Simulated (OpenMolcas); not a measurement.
# Rh³⁺ among point charges: CASSCF and CASPT2 levels and susceptibility, part 2 of 2

Aim: the splitting of the states of Rh³⁺ in the field of 5 point charges, its lowest levels with spin-orbit coupling and its magnetic susceptibility.

OpenMolcas 26.06; ANO-RCC-VDZP, DKH2, active space 6 electrons in 5 orbitals (4d), orbitals: per spin and parity. Surroundings: 5 point charges of -1.6 e arranged as a trigonal bipyramid (D3h), 2.1 Å from the ion, with the axial distance 2.079 Å. The steps go on from the part before.

### 6 State interaction with spin-orbit coupling

a.inp

```
&RASSI
NrOfJobIphs=3 5 45 50
1 2 3 4 5
1 2 3 4 5 6 7 8 9 10 11 12 13 14 15 16 17 18 19 20 21 22 23 24 25 26 27
28 29 30 31 32 33 34 35 36 37 38 39 40 41 42 43 44 45
1 2 3 4 5 6 7 8 9 10 11 12 13 14 15 16 17 18 19 20 21 22 23 24 25 26 27
28 29 30 31 32 33 34 35 36 37 38 39 40 41 42 43 44 45 46 47 48 49 50
IphNames
JOB001
JOB002
JOB003
EJob
SpinOrbit
DIPRint=1.0
SOCoupling=1000.0
Subsets=2
Property=9
'ANGMOM' 1 'ANGMOM' 2 'ANGMOM' 3 'MLTPL  1' 1 'MLTPL  1' 2 'MLTPL  1' 3
'AMFI' 1 'AMFI' 2 'AMFI' 3
SOProperty=3
'ANGMOM' 1 'ANGMOM' 2 'ANGMOM' 3
```

On the command line:

```
> OMP_NUM_THREADS=1 MOLCAS_MEM=1689 MOLCAS_PROJECT=a pymolcas a.inp > a.log
```

Log:

```text
SPIN-FREE ENERGIES:
  (Shifted by EMIN (a.u.) =      -4784.6140514842)

 SF State       Relative EMIN(au)   Rel lowest level(eV)    D:o, cm**(-1)      L_eff

     1             0.0000000000        0.0000000000              0.0000         2.0
     2             0.0000000048        0.0000001320              0.0011         2.0
     3             0.0022567360        0.0614089148            495.2963         2.0
     4             0.0022567374        0.0614089520            495.2966         2.0
     5             0.0317463077        0.8638610398           6967.5092         2.0
     6             0.0698493689        1.9006981571          15330.1645         4.2
     7             0.0771685213        2.0998624378          16936.5328         4.0
     8             0.0772976284        2.1033756219          16964.8685         4.0
     9             0.0787906900        2.1440038992          17292.5577         4.6
    10             0.0787906900        2.1440038992          17292.5577         4.6
    11             0.0888952555        2.4189631318          19510.2534         5.0
    12             0.0888952555        2.4189631318          19510.2534         5.0
    13             0.0893735846        2.4319791296          19615.2345         4.8
    14             0.0893735891        2.4319792544          19615.2355         4.8
    15             0.0949081974        2.5825836166          20829.9416         4.7
    16             0.0949081974        2.5825836166          20829.9416         4.7
    17             0.0957593543        2.6057447771          21016.7490         3.4
    18             0.0989559016        2.6927272597          21718.3100         2.6
    19             0.0989559022        2.6927272764          21718.3102         2.6
    20             0.1050261693        2.8579076587          23050.5798         3.3
    21             0.1050261701        2.8579076793          23050.5800         3.3
    22             0.1083540971        2.9484651873          23780.9755         4.1
    23             0.1086302838        2.9559806095          23841.5915         4.1
    24             0.1091583044        2.9703487838          23957.4786         3.6
    25             0.1091583088        2.9703489023          23957.4796         3.6
    26             0.1109322767        3.0186210281          24346.8205         3.6
    27             0.1109322775        3.0186210508          24346.8207         3.6
    51             0.1113046153        3.0287528782          24428.5394         5.3
    52             0.1113046153        3.0287528782          24428.5394         5.3
    28             0.1141277394        3.1055739988          25048.1435         2.1
    53             0.1163529219        3.1661242979          25536.5146         4.6
    29             0.1174791018        3.1967692147          25783.6826         3.7
    30             0.1204311626        3.2770988814          26431.5850         4.0
    31             0.1206470282        3.2829728829          26478.9620         4.0
    54             0.1224801348        3.3328542555          26881.2824         5.9
    55             0.1226625701        3.3378185721          26921.3223         5.9
    56             0.1230921988        3.3495093664          27015.6150         4.9
    57             0.1230921988        3.3495093664          27015.6150         4.9
    32             0.1257066286        3.4206516252          27589.4160         2.9
    33             0.1257066292        3.4206516402          27589.4161         2.9
Eigenvalues of complex Hamiltonian:
   -----------------------------------
  (Shifted by EMIN (a.u.) =      -4784.6140514842)

 SO State       Relative EMIN(au)   Rel lowest level(eV)    D:o, cm**(-1)     J-value

     1            -0.0083856879        0.0000000000              0.0000         1.6
     2            -0.0083856879        0.0000000000              0.0000         1.6
     3            -0.0072569162        0.0307154439            247.7368         2.8
     4            -0.0072558307        0.0307449799            247.9750         2.8
     5            -0.0054480285        0.0799377835            644.7417         3.3
     6            -0.0054480263        0.0799378458            644.7422         3.3
     7            -0.0032366935        0.1401112755           1130.0736         3.5
     8            -0.0032366924        0.1401113062           1130.0739         3.5
     9            -0.0013932131        0.1902749321           1534.6708         3.4
    10             0.0004452391        0.2403017648           1938.1644         1.4
    11             0.0004459140        0.2403201305           1938.3126         1.4
    12             0.0007608134        0.2488889802           2007.4250         3.0
    13             0.0027226671        0.3022737391           2438.0021         1.7
    14             0.0027226696        0.3022738075           2438.0027         1.7
    15             0.0032411401        0.3163821090           2551.7938         2.4
    16             0.0032411403        0.3163821135           2551.7938         2.4
    17             0.0049375096        0.3625426722           2924.1039         1.7
    18             0.0049375099        0.3625426810           2924.1039         1.7
    19             0.0061510664        0.3955652357           3190.4488         1.3
    20             0.0067762255        0.4125766810           3327.6553         1.1
    21             0.0307997529        1.0662901663           8600.2102         2.1
    22             0.0307997529        1.0662901663           8600.2102         2.1
    23             0.0313736377        1.0819063659           8726.1633         2.3
    24             0.0313736376        1.0819063640           8726.1633         2.3
    25             0.0315273730        1.0860897170           8759.9043         2.4
    26             0.0643830444        1.9801380813          15970.8907         4.6
    27             0.0667493942        2.0445297412          16490.2445         4.5
    28             0.0667493945        2.0445297467          16490.2445         4.5
    29             0.0671466348        2.0553392083          16577.4287         2.7
    30             0.0671466348        2.0553392083          16577.4287         2.7
    31             0.0744397086        2.2537938563          18178.0734         4.5
    32             0.0744397091        2.2537938688          18178.0735         4.5
    33             0.0759998219        2.2962467000          18520.4787         3.2
    34             0.0761031381        2.2990580792          18543.1540         3.2
    35             0.0776163239        2.3402339615          18875.2598         4.2
    36             0.0776163241        2.3402339666          18875.2599         4.2
    37             0.0793005812        2.3860649369          19244.9116         4.5
    38             0.0797485878        2.3982558167          19343.2377         4.8
    39             0.0823628407        2.4693932636          19916.9999         3.4
    40             0.0823628409        2.4693932695          19916.9999         3.4
    41             0.0840729659        2.5159281400          20292.3290         4.2
Weights of the five most important spin-orbit-free states for each spin-orbit state.

 SO State  Total energy (au)           Spin-free states, spin, and weights
 -------------------------------------------------------------------------------------------------------
    1        -0.008386       1 2.0  0.4908    2 2.0  0.4908    7 1.0  0.0060    8 1.0  0.0059   31 1.0  0.0028
    2        -0.008386       1 2.0  0.4908    2 2.0  0.4908    7 1.0  0.0060    8 1.0  0.0059   31 1.0  0.0028
    3        -0.007257       1 2.0  0.3233    2 2.0  0.3233    3 2.0  0.1695    4 2.0  0.1695    7 1.0  0.0030
    4        -0.007256       1 2.0  0.3233    2 2.0  0.3233    3 2.0  0.1696    4 2.0  0.1696    8 1.0  0.0030
    5        -0.005448       1 2.0  0.4798    3 2.0  0.2497    4 2.0  0.2497    5 2.0  0.0079   25 1.0  0.0034
    6        -0.005448       2 2.0  0.4798    3 2.0  0.2497    4 2.0  0.2497    5 2.0  0.0079   24 1.0  0.0034
    7        -0.003237       3 2.0  0.6080    2 2.0  0.1751    1 2.0  0.1751    5 2.0  0.0195    4 2.0  0.0082
    8        -0.003237       4 2.0  0.6080    2 2.0  0.1751    1 2.0  0.1751    5 2.0  0.0195    3 2.0  0.0082
    9        -0.001393       4 2.0  0.3728    3 2.0  0.3728    2 2.0  0.0969    1 2.0  0.0969    5 2.0  0.0396
   10         0.000445       3 2.0  0.3257    4 2.0  0.3257    1 2.0  0.1706    2 2.0  0.1706    7 1.0  0.0021
   11         0.000446       3 2.0  0.3257    4 2.0  0.3257    1 2.0  0.1707    2 2.0  0.1707    8 1.0  0.0021
   12         0.000761       3 2.0  0.3282    4 2.0  0.3282    2 2.0  0.1679    1 2.0  0.1679   20 1.0  0.0024
```

These steps: 57 s of run time, 1 thread of AMD EPYC 7R43 (Zen 3), shared host.

Spin-free states, with their symmetry labels:

```
state  degeneracy  E (cm-1)  free-ion L (%)
   5E           2         0         D (100)
   5E           2       495         D (100)
  5A1           1      6968         D (100)
  3A2           1     15330          H (64)
  3A2           1     16937          F (41)
  3A1           1     16965          F (41)
   3E           2     17293          H (82)
   3E           2     19510         H (100)
   3E           2     19615          H (88)
   3E           2     20830          H (72)
  3A2           1     21017          F (39)
   3E           2     21718          P (55)
   3E           2     23051          F (70)
  3A1           1     23781          G (75)
  3A2           1     23842          G (75)
   3E           2     23957          G (52)
   3E           2     24347          G (47)
   1E           2     24429          I (63)
  3A2           1     25048          P (54)
  1A1           1     25537          G (61)
  3A1           1     25784          G (81)
  3A2           1     26432          F (53)
  3A1           1     26479          F (53)
  1A2           1     26881          I (94)
```

With spin-orbit coupling:

| E (cm-1) | Degeneracy | Label | 2S+1 | g |
| --- | --- | --- | --- | --- |
| 0.0 | 2 | E | 5 | 0.00 0.00 11.95 |
| 247.7 | 1 | A1 | 5 |  |
| 248.0 | 1 | A2 | 5 |  |
| 644.7 | 2 | E | 5 | 0.00 0.00 5.03 |
| 1130 | 2 | E | 5 | 0.00 0.00 1.40 |
| 1535 | 1 | A1 | 5 |  |
| 1938 | 1 | A1 | 5 |  |
| 1938 | 1 | A2 | 5 |  |
| 2007 | 1 | A2 | 5 |  |
| 2438 | 2 | E | 5 | 0.00 0.00 4.98 |
| 2552 | 2 | E | 5 | 0.00 0.00 5.14 |
| 2924 | 2 | E | 5 | 0.00 0.00 1.45 |
| 3190 | 1 | A1 | 5 |  |
| 3328 | 1 | A2 | 5 |  |
| 8600 | 2 | E | 5 | 0.00 0.00 7.94 |
| 8726 | 2 | E | 5 | 0.00 0.00 3.97 |
| 8760 | 1 | A1 | 5 |  |
| 15971 | 1 | A1 | 3 |  |
| 16490 | 2 | E | 3 | 0.00 0.00 3.55 |
| 16577 | 2 | E | 3 | 0.00 0.00 9.79 |
| 18178 | 2 | E | 3 | 0.00 0.00 5.92 |
| 18520 | 1 | A1 | 3 |  |
| 18543 | 1 | A2 | 3 |  |
| 18875 | 2 | E | 3 | 0.00 0.00 2.43 |

The table of states holds 24 of 66 computed; the rest, higher up, is left out. Labels of spin-orbit levels are those of the rotation subgroup (D3 for D3h). Principal g values are given for doublets only; a zero marks a field direction without first-order Zeeman splitting.

Powder χT (cm³ K/mol): 4.48 at 2 K, 4.50 at 5 K, 4.54 at 10 K, 4.60 at 20 K, 4.81 at 50 K, 5.07 at 100 K, 5.22 at 150 K, 5.30 at 200 K, 5.35 at 250 K, 5.38 at 300 K.

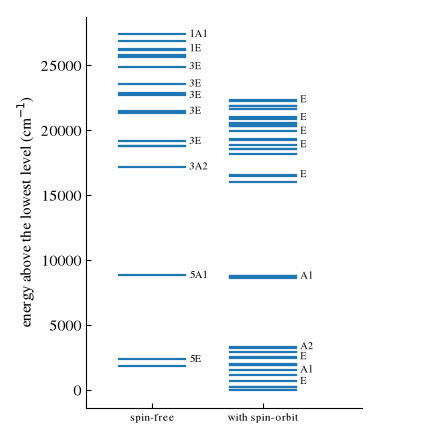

The states in the field without (left) and with (right) spin-orbit coupling.

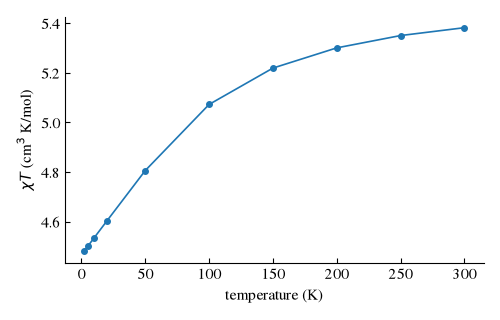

χT against temperature.

Orbitals of the lowest block (energies include the constant potential of the surroundings):

```
shell     space  energy (hartree)  mean occupation  ⟨r²⟩ (bohr²)
   1s  inactive         -856.7467            2.000       0.00140
   2s  inactive         -126.6434            2.000        0.0236
   2p  inactive         -113.2510            6.000        0.0187
   3s  inactive          -23.3698            2.000         0.173
   3p  inactive          -18.8392            6.000         0.175
   3d  inactive          -11.5746           10.000         0.163
   4s  inactive           -3.0230            2.000          1.09
   4p  inactive           -1.6292            6.000          1.31
   4d      RAS2                              6.000          2.28
```

### 7 CASPT2: IPEA 0.25, imaginary shift 0.1 (closed shells correlated: 4s 4p)

a.inp

```
>>> COPY JOB001 $Project.JobIph
&CASPT2
Multistate=5 1 2 3 4 5
NoMult
Frozen=14
IPEA=0.25
Imaginary=0.1
MaxIter=60
WThr=0.0 0.3 0.05
PrWF=0.5
NoMix
>>> COPY JOB002 $Project.JobIph
&CASPT2
Multistate=45 1 2 3 4 5 6 7 8 9 10 11 12 13 14 15 16 17 18 19 20 21 22
23 24 25 26 27 28 29 30 31 32 33 34 35 36 37 38 39 40 41 42 43 44 45
NoMult
Frozen=14
IPEA=0.25
Imaginary=0.1
MaxIter=60
WThr=0.0 0.3 0.05
PrWF=0.5
NoMix
>>> COPY JOB003 $Project.JobIph
&CASPT2
Multistate=50 1 2 3 4 5 6 7 8 9 10 11 12 13 14 15 16 17 18 19 20 21 22
23 24 25 26 27 28 29 30 31 32 33 34 35 36 37 38 39 40 41 42 43 44 45 46
47 48 49 50
NoMult
Frozen=14
IPEA=0.25
Imaginary=0.1
MaxIter=60
WThr=0.0 0.3 0.05
PrWF=0.5
NoMix
```

Log (excerpt; [...] marks lines left out):

```text
[...]
      Active orbitals                            5
[...]
      E2 (Variational):          -0.2786024812
      Total energy:           -4784.8926539654
[...]
::    CASPT2 Root  1     Total energy:  -4784.89265397
::    CASPT2 Root  2     Total energy:  -4784.89199203
[...]
::    CASPT2 Root 27     Total energy:  -4784.73850178
::    CASPT2 Root 28     Total energy:  -4784.72181426
::    CASPT2 Root 29     Total energy:  -4784.72078367
::    CASPT2 Root 30     Total energy:  -4784.71198617
```

This run took 21 s in all on 1 thread of AMD EPYC 7R43 (Zen 3), shared host.

SS-CASPT2: lowest energy less the reference's lowest, -0.2783 hartree; reference weights 0.933 to 0.946.

Spin-free states, with their symmetry labels:

```
state  degeneracy  E (cm-1)  free-ion L (%)
   5E           2         0         D (100)
   5E           2       559         D (100)
  5A1           1      7433         D (100)
  3A2           1     14639          H (64)
  3A2           1     15523          F (41)
  3A1           1     15547          F (41)
   3E           2     16086          H (82)
   3E           2     18385         H (100)
   3E           2     18708          H (88)
  3A2           1     18877          F (39)
   3E           2     19089          P (55)
   3E           2     19590          H (72)
   3E           2     20731          F (70)
   3E           2     21938          G (52)
  3A2           1     21963          P (54)
  3A1           1     22033          G (75)
  3A2           1     22062          G (75)
   3E           2     22226          G (47)
   1E           2     23478          I (63)
  1A1           1     23589          G (61)
  3A1           1     23641          G (81)
   1E           2     24787          G (46)
  1A2           1     25403          I (94)
  1A1           1     25425          I (94)
```

With spin-orbit coupling:

```csv
E (cm-1),Degeneracy,Label,2S+1,g
0,2,E,5,0.00 0.00 11.95
270,1,A1,5,
270,1,A2,5,
680,2,E,5,0.00 0.00 5.00
1170,2,E,5,0.00 0.00 1.36
1580,1,A1,5,
1990,1,A1,5,
1990,1,A2,5,
2050,1,A2,5,
2460,2,E,5,0.00 0.00 5.01
2610,2,E,5,0.00 0.00 4.98
2930,2,E,5,0.00 0.00 1.64
3180,1,A1,5,
3320,1,A2,5,
9030,2,E,5,0.00 0.00 7.93
9120,2,E,5,0.00 0.00 3.97
9140,1,A1,5,
15130,1,A1,3,
15220,2,E,3,0.00 0.00 9.81
15620,2,E,3,0.00 0.00 3.37
16940,2,E,3,0.00 0.00 5.93
17130,1,A1,3,
17150,1,A2,3,
17650,2,E,3,0.00 0.00 2.56
```

Powder χT (cm³ K/mol): 4.48 at 2 K, 4.49 at 5 K, 4.53 at 10 K, 4.59 at 20 K, 4.78 at 50 K, 5.04 at 100 K, 5.19 at 150 K, 5.28 at 200 K, 5.34 at 250 K, 5.37 at 300 K.

### 8 The methods side by side

A. CASSCF
B. SS-CASPT2, IPEA 0.25, imaginary shift 0.1 (closed shells correlated: 4s 4p)

```
method  ground state  first state of that spin (cm-1)  first gap with spin-orbit (cm-1)  χT at 300 K
     A            5E                         5E 495.3                             247.7         5.38
     B            5E                         5E 559.4                             267.7         5.37
```

### 9 Outcome

What follows sums up all 2 parts.

| quantity | value |
| --- | --- |
| method | SS-CASPT2, IPEA 0.25, imaginary shift 0.1 (closed shells correlated: 4s 4p) |
| spin-free ground state | 5E, 2-fold in its orbital part |
| first state of the same spin within the active space | 5E at 559 cm⁻¹ |
| lowest level | 2-fold E, g = 0.00, 0.00, 11.95 |
| next level | 267.7 cm⁻¹ |
| χT at 300 K | 5.37 cm³ K/mol |
| effective moment at 300 K | 6.55 μB |

Cost by method:

```
                                              method  time of its own steps  time with the reference
                                           A. CASSCF                   57 s                     57 s
B. SS-CASPT2, IPEA 0.25, imaginary shift 0.1, +4s 4p                   21 s                     78 s
```

Times are of one thread on a shared host.

The spin-free ground state (5E) comes to 100 % from free-ion D terms and keeps the highest spin of the shell. χT at 300 K is 5.37, against 3.01 cm³ K/mol for the spin alone, so orbital moment adds to it. An active space of the d shell alone favours high spin; real ions in strong fields can be low spin. CASPT2 does not keep the components of a term degenerate, and the means are used. The field of point charges can differ much from that of real complexes. With metal d orbitals alone active, the gaps between spin states are rough; where two lie within a few thousand cm-1, their order is open. Point charges carry no covalency, so the field is a model and not that of real ligands.
